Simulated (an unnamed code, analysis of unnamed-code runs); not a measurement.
# SiC (P6_3mc): V_Si-V_C (Si site 2) axial, q = +1, part 2 of 2

One charge state (+1) of a complex in SiC (P6_3mc), run in a cell of 96 host atoms with 1 Si and 1 C taken out.

unnamed code; plane-wave PAW DFT, PBE; relaxation and single points of a defect supercell at fixed charge in a uniform background.

So far: Starting point; Relaxing the atoms, PBE.

## Step 3: Single point

Level of this step: plane-wave PAW DFT, PBE; single point of a charged defect supercell on the structure relaxed with PBE (unnamed code).

This run also reports how far each state near the gap is spread, and the spin density at the nuclei.

The input, qp1_M1.point/input.yaml:

```yaml
crystal:
  checkpoint: "../qp1_M1.relax_smeared.run"
  host: checkpoint
total_charge: 1
basis:
  ecutwfc: 420
  xc_grid: 2
hamiltonian:
  xc: pbe
kpoints:
  mp_grid: { grid: [1, 1, 1] }
magnetization:
  spin_polarized: true
  initial_magnetization: 1
  spin_locking: { lock_magnetization: hard }
scf:
  occupations: { method: fermi_dirac, width: 0.01 }
  max_iter: 60
output:
  forces: true
  eigenvalues: true
  charged_corrections:
    epsilon: [7.02, 7.02, 7.32]
    static_epsilon: [10.34, 10.34, 11.03]
    defect_position: [0.666667, 0.5, 0.843928]
  eigenstates: { localisation: true }
  populations: true
  efg: {}
  band_densities: [{ bands: [v1, v1] }, { bands: [c1, c1] }]
  write_density: true
  write_potential: true
  volumetric_format: npy
checkpoint:
  read: "../qp1_M1.relax_smeared.run"
  write: "../qp1_M1.point.run"
  compress: false
  write_wavefunctions: false
  write_every: 100000
```

Started as:

```
$ dft run input.yaml --threads 4 --pin off --max-ram 14131MiB --backend cpu --events-out ev --progress --plain --runs-dir out
```

Numbers of over 12 decimals in the logs are rounded to 6 here.

What it wrote:

```text
[...]
crystal.checkpoint: the structure is that of <dir>, a `relax` run, at its step 6: its result, under pbe at a charge of 1 e; 94 atoms read, 0 with a starting moment; crystal.structure_sha256 for this input is
[...]
Crystal: 94 atoms, lattice volume = 1007.781 Å³
Basis set: ecut = 420 eV, 19671 PW (Γ), exchange–correlation on 144×144×144 points (8 copies of the dense FFT grid, shifted against one another)
Bands: 282, of which v1, the nominal top of the filled ones, is band 188 counted from 1 (187 counted from 0)
Symmetry: 1 space group operations
[...]
k-points: 1
[...]
Stability of the state it starts from, as read at its close in the collinear treatment: not read negative (Ritz values of 1 − χ₀K, real part plus size of imaginary part, from 1.1 to 1.9, by its mixing steps under no symmetry); [...]
Starting moments: Σ|m| = 1 μB on 94 of 94 sites; this step starts from the density that it was given
[...]
SCF iter   1: F=—  HF=-41698.265761 eV  |F-HF|=—  |Δ(HF+E_count)|=         —  Δρ=3.54e-7 (↑3.54e-7 ↓2.62e-7)  dr2=2.68e-9  dr2_m=3.74e-10  M=1.000 μB ∫|m|=2.317 μB  β_m=0.30  ethr=2.25e-12  ⟨swp⟩=5.0  Hψ=1320  notcnv=0
[...]
SCF iter   2: F=-41698.265761 eV  HF=-41698.265761 eV  |F-HF|=5.97e-10  |Δ(HF+E_count)|=  2.91e-10  Δρ=2.31e-7 (↑2.31e-7 ↓2.02e-7)  dr2=8.55e-10  dr2_m=2.23e-10  M=1.000 μB ∫|m|=2.317 μB  ethr=1.00e-12  ⟨swp⟩=6.0  Hψ=2303  notcnv=0
SCF 1 converged in 2 iterations: F = -41698.265761 eV  dr2 = 8.55e-10
[...]
SCF converged after 2 iterations
[...]
Magnetization: 1.0000 μB (188.0000 up, 187.0000 down)
Absolute magnetization: 2.3227 μB (∫|ρ↑−ρ↓|, with the PAW one-centre terms)
[...]
Per-site moments (μB) at R_I (Å): [(-0.00030067, 0.780731), (0.000238874, 0.780246), (9.91565194424272e-5, 0.780647), [... 91 left out ...]
Free energy (F): -41698.265761 eV
[...]
Internal energy: -41698.265761 eV  (E = F + TS)
E sigma→0 (E₀):  -41698.265761 eV
Fermi energy:    9.592550 (↑ 9.611039, ↓ 9.421144) eV
[...]
--- Forces (eV/Å), atoms counted from 1 ---
  atom   1  Si     0.00006823     0.00150754    -0.00121061
  atom   2  Si    -0.00005583     0.00066540     0.00017130
  [... 21 atoms left out ...]
  atom  24  C     -0.00037490     0.00023056    -0.00001558
  [... 21 atoms left out ...]
  atom  46  C     -0.00124785    -0.00184006     0.00100111
  [... 12 atoms left out ...]
  atom  59  Si    -0.00823468     0.00448834    -0.00104892
  [... 5 atoms left out ...]
  atom  65  C     -0.00020254    -0.00075953    -0.00057957
  [... 15 atoms left out ...]
  atom  81  Si    -0.00059048    -0.00267203     0.00190602
  [... 1 atom left out ...]
  atom  83  Si     0.00102926     0.00726018     0.00177402
  [... 3 atoms left out ...]
  atom  87  C     -0.00097962    -0.00109544    -0.00102624
  [... 1 atom left out ...]
  atom  89  C     -0.00017217    -0.00098565     0.00013299
  [... 3 atoms left out ...]
  atom  93  C      0.00329919     0.00031162    -0.00098325
  atom  94  C      0.00244953    -0.00428444     0.00035906
  max |Σ_I F_I| component: 2.59e-5 eV/Å
--- PAW observables at the nuclei: V_zz in 10²¹ V/m², potentials from the cell's mean, atoms counted from 1 ---
  [... 46 lines on atoms farther from the defect left out ...]
  atom  24  C  V_zz =    +0.817877   η = 0.5501   by run symmetry: allowed
            electrostatic potential = -417.725341 V   contact ρ = 867.074326 e/Å³   contact ρ_s (e/Å³): all electrons -0.003393, valence -0.004268
  [... 42 lines on atoms farther from the defect left out ...]
  atom  46  C  V_zz =    +0.831446   η = 0.4718   by run symmetry: allowed
[...]
atom  59  Si V_zz =    +6.498560   η = 0.0269   by run symmetry: allowed
[...]
atom  65  C  V_zz =    +3.479636   η = 0.0807   by run symmetry: allowed
[...]
atom  81  Si V_zz =    +6.374312   η = 0.0401   by run symmetry: allowed
[...]
atom  83  Si V_zz =    +6.423504   η = 0.0282   by run symmetry: allowed
[...]
atom  87  C  V_zz =    +4.686548   η = 0.0572   by run symmetry: allowed
[...]
atom  89  C  V_zz =    +3.481149   η = 0.0807   by run symmetry: allowed
[...]
atom  93  C  V_zz =    +0.815998   η = 0.5519   by run symmetry: allowed
[...]
atom  94  C  V_zz =    +0.823219   η = 0.5047   by run symmetry: allowed
[...]
F Makov-Payne    = n/a  (the rows are of the electrons' constant alone; dft place-levels tells what screens the charge)
[...]
--- Band table (eV) ---
[...]
--- Löwdin populations: 94 sites ---
  site symbol       q [e]    m [muB]
     0     Si      2.9293    -0.0019
     1     Si      2.9293     0.0013
  [... 21 atoms left out ...]
    23      C      4.9496    -0.0022
  [... 21 atoms left out ...]
    45      C      4.9506     0.0034
  [... 12 atoms left out ...]
    58     Si      3.1369     0.0003
  [... 5 atoms left out ...]
    64      C      4.7881     0.6313
  [... 15 atoms left out ...]
    80     Si      3.1406     0.0081
  [... 1 atom left out ...]
    82     Si      3.1394     0.0002
  [... 3 atoms left out ...]
    86      C      4.7582    -0.4769
  [... 1 atom left out ...]
    88      C      4.7881     0.6311
  [... 3 atoms left out ...]
    92      C      4.9497    -0.0022
    93      C      4.9504     0.0049
  spilling = 0.009772 (of n_electrons = 375.000000)
--- Band densities, each state counted as filled ---
  window                                       electrons  max residual (eV)  cut levels
  bands: [v1, v1]                    1.000000 + 1.000000             1.1e-5           0
  bands: [c1, c1]                    1.000000 + 1.000000             1.2e-5           0
```

The job ended after 22 s (4 threads of Arm Neoverse V2, shared host; peak memory 1.7 GiB).

States next to the filling edge at the first k-point, on the run's own zero (eigenstates.tsv). The participation number counts the atoms that a state is spread over, of 94; bands count from 0.

```tsv
spin	band	energy (eV)	occupation	participation	largest share on	share
down	181	8.370	1.00	46.1	C88	0.05
down	182	8.377	1.00	46.1	C40	0.05
down	183	8.712	1.00	12.2	C87	0.27
down	184	8.895	1.00	52.0	C67	0.04
down	185	8.921	1.00	56.8	C92	0.04
down	186	8.976	1.00	68.4	C45	0.02
down	187	9.866	0.00	8.8	C65	0.21
down	188	10.322	0.00	6.0	C65	0.28
down	189	11.145	0.00	20.7	Si59	0.15
down	190	11.152	0.00	20.0	Si81	0.15
down	191	11.358	0.00	70.7	Si4	0.02
up	182	8.350	1.00	47.5	C18	0.05
up	183	8.605	1.00	21.4	C65	0.13
up	184	8.822	1.00	45.2	C89	0.05
up	185	8.886	1.00	51.0	C20	0.03
up	186	8.959	1.00	69.9	C13	0.02
up	187	9.319	1.00	9.2	C65	0.22
up	188	9.903	0.00	4.2	C87	0.48
up	189	11.123	0.00	18.2	Si59	0.15
up	190	11.151	0.00	19.7	Si81	0.16
up	191	11.354	0.00	71.1	Si4	0.02
up	192	11.487	0.00	36.7	Si59	0.09
```

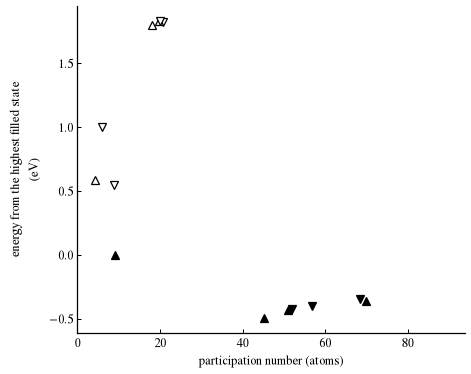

States next to the filling edge at the first k-point: energy against spread. Filled marks are occupied, open marks empty; triangles up and down are the spins.

Under PBE at the zone centre alone, the highest filled state is spin up, spread over 9 of 94 atoms, and the lowest empty one, 0.55 eV above it, is spin down, spread over 9 of 94 atoms.

Valence electrons by atom (Löwdin), nearest atoms first, with the excess over far atoms of the same element, which can also hold differences between inequivalent host sites (the log counts sites from 0):

```tsv
atom	distance from the centre (Å)	electrons	excess
Si81	2.41	3.141	0.201
Si83	2.42	3.139	0.200
Si59	2.43	3.137	0.197
C87	2.55	4.758	-0.209
C89	2.55	4.788	-0.179
C65	2.56	4.788	-0.179
C93	3.20	4.950	-0.018
C24	3.20	4.950	-0.018
```

The largest moments in the atoms' spheres: C65 0.32, C89 0.32, C87 -0.23, C16 0.03, C64 0.03, C68 0.03 μB.

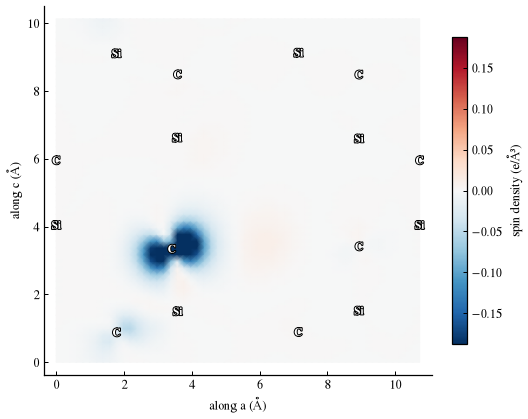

Spin density in the ac plane at fractional y = 0.500, through the centre, with atoms of Si and C within 0.45 Å of it.

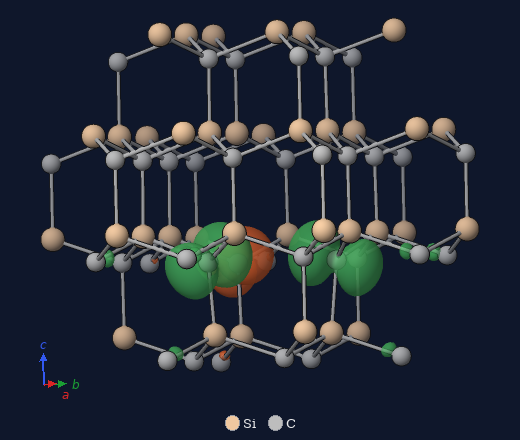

Surfaces of spin density = ±0.048 e/Å³, which hold about 50 % of the integral of its size. The two colours are the two signs. Atoms within 5.5 Å of the centre are drawn.

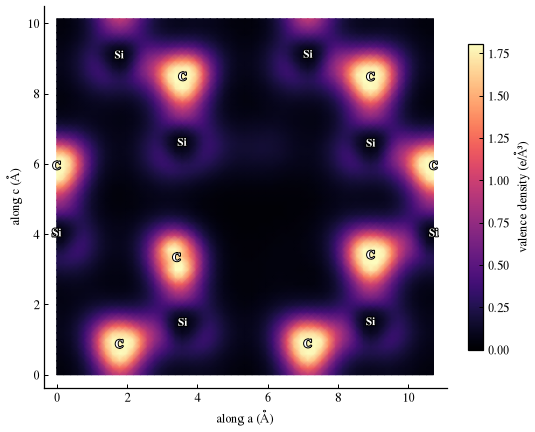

Valence density in the ac plane at fractional y = 0.500, through the centre, with atoms of Si and C within 0.45 Å of it. It is the smooth field of the valence electrons, not physical close to the nuclei.

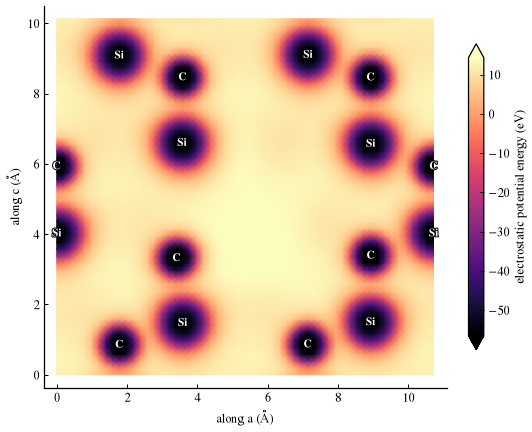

Electrostatic potential energy in the ac plane at fractional y = 0.500, through the centre, with atoms of Si and C within 0.45 Å of it. With pseudopotentials it is smooth inside the atoms' cores, unlike the true potential.

From the caveats of place-levels on the PBE run of this state at the zone centre alone, each cut to its opening words:

- charge +1 (1 μB): it parts from the run at its places by a charge that spreads by about 2.1 Å along one vector (1.6 Å or more is wide), by its potential at epsilon [7.02, 7.02, [...]
- charge +1 (1 μB): its only k-point is the zone centre, where a defect's energies can be off by tenths of an eV or more

## Step 4: What came out

- charge: +1
- total moment: 1.00 μB, locked in the input
- energy gained in the first finished relaxation of this state as set up: 3.53 eV, from the randomly displaced start
- largest displacement from the ideal sites: 0.18 Å
- atoms nearest to the centre: Si 2.41, Si 2.42, Si 2.43, C 2.55, C 2.55, C 2.56 Å
- correction by place-levels, image charge and alignment (PBE): -0.17 eV
- highest filled state at the first k-point: spin up, spread over 9 of 94 atoms
- lowest empty state at the first k-point: 0.55 eV above it, spin down, spread over 9 of 94 atoms

What this shows: At charge +1 the cell relaxes by 3.53 eV from its start (a figure that depends in part on that start) in its first finished relaxation; after the last one (PBE) atoms stand up to 0.18 Å from the ideal sites; at the first k-point the highest filled state is spread over 9 of 94 atoms and the lowest empty one lies 0.55 eV above it. place-levels (PBE) holds charge +1 at 1 μB, and puts (+1/0) at 0.58 eV above the valence top, with a gap of 2.22 eV. The energy fell by 3.527 eV from the randomly displaced start; against the sites as typed, C89 ends farthest off, by 0.18 Å, once the mean shift is taken out. Against a neutral run at the same places, place-levels reads the difference in charge as wide (2.10 Å where it is widest against the cell, wide from 1.61 Å); the carrier so read can be that of either run. Limits: sampling at the zone centre alone can move energies of charged and open-shell states by tenths of an eV or more in cells of this size; PBE makes the gap too small and tends to spread out bound carriers.

[Logs are printed without paths, hosts, clocks, repeated set-up lines and the standing remarks that a program may print on its own settings, such as how far it seeks lower states.]

[Hosts, paths, dates, database ids (printed as entryN), source tags and the programs' standing remarks are cut or masked in the printed files.]

[A defect's name tells the site on which it was built; relaxed atoms can leave that site.]

[For some hosts the program warned that the k-mesh of the response run may be too coarse for force constants and the static dielectric constant; such warnings are not shown here.]
